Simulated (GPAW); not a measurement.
# Electron bands of MgTe

MgTe, hexagonal, space group P6₃mc (No. 186), with a = 4.520 Å and c = 7.330 Å. The bands below were taken from a PBE calculation by GPAW (a plane-wave cutoff of 450 eV). Dots are the computed points. Zero is the top of the valence band.

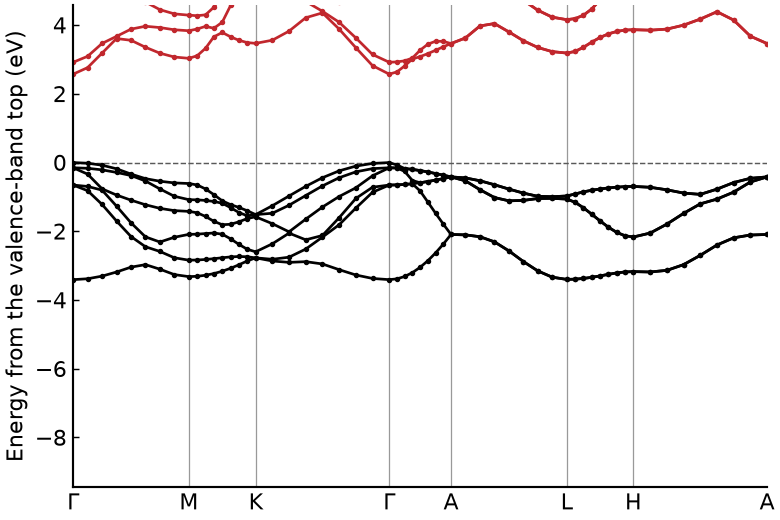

**Where on the path does the valence band peak?** At Γ.

**Where is the bottom of the conduction band?** At Γ.

**Is the gap on this path direct, and how large is it?** Direct, 2.57 eV.

Gaps from PBE tend to fall short of measured ones, often by a third or more. Spin–orbit coupling is left out; with Te in the crystal it would split and shift some of these bands, gaps included.

Wall times in the study that this comes from, which may hold more runs than are used here (GPAW, PBE, MgTe, 4 atoms, cutoff 450 eV), all on 4 MPI ranks of Arm Neoverse V2, shared host:

| run | k-mesh | wall time |
| --- | --- | --- |
| SCF | 6×6×4 | 8.3 s |
| bands | – | 20 s |

Each time is that of one step. Some steps read the files of earlier runs, which need not all be listed here.
